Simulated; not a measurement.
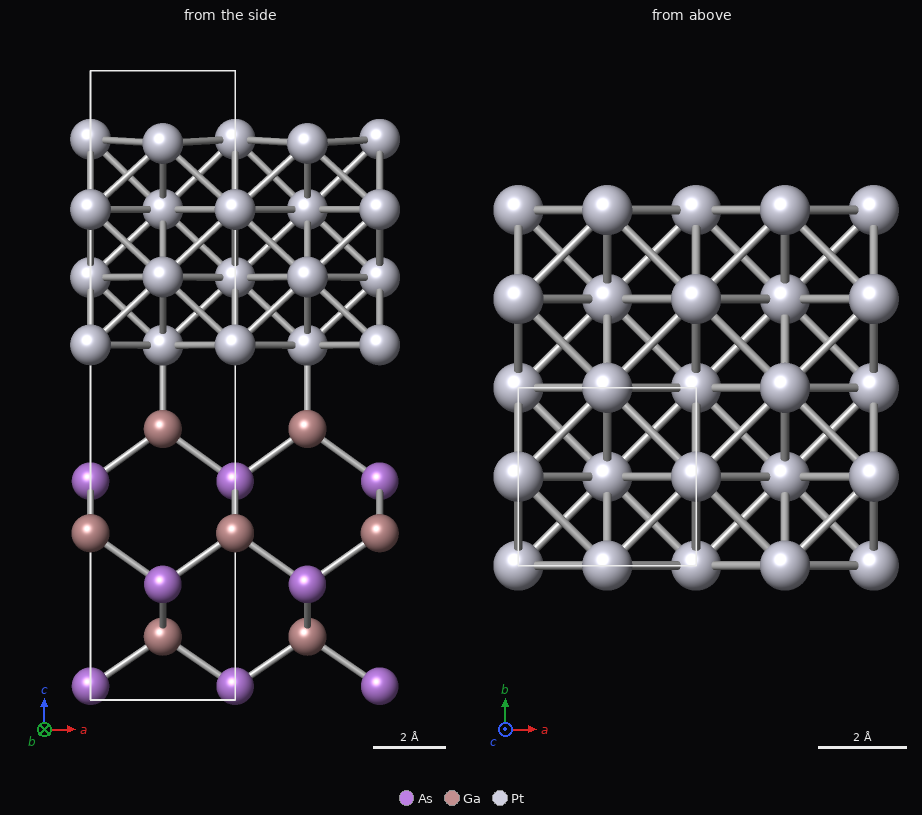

A ball-and-stick picture of a periodic stack of two materials, seen from the side and from above; the box is the simulation cell in a reduced setting, and 2×2 cells are drawn in the plane (a layer on the cell's face shows at both ends).

Q: Give the two components and their Miller indices.

A: GaAs (1 0 0) (F-43m, 6 atoms) and Pt (1 0 0) (Fm-3m, 8 atoms).

Q: Give the in-plane cell and the period of the stack.

A: The in-plane vectors are 4.06 and 4.06 Å long, those of GaAs, to which Pt is strained; the stack repeats after 17.7 Å.

The atoms and the stacking vector were relaxed with DFT PBE, scalar-relativistic, plane waves, PAW, the in-plane cell held. The two parents, named as they started, are listed structures, not always the stable forms, and thin layers can change their stacking on relaxation.

Time and hardware: the PBE cell relaxation behind this (14 atoms in its input) took 13 min of wall time on 4 threads of Arm Neoverse V1, with a peak memory of 2 GiB. The host was shared, and the program was a development build.
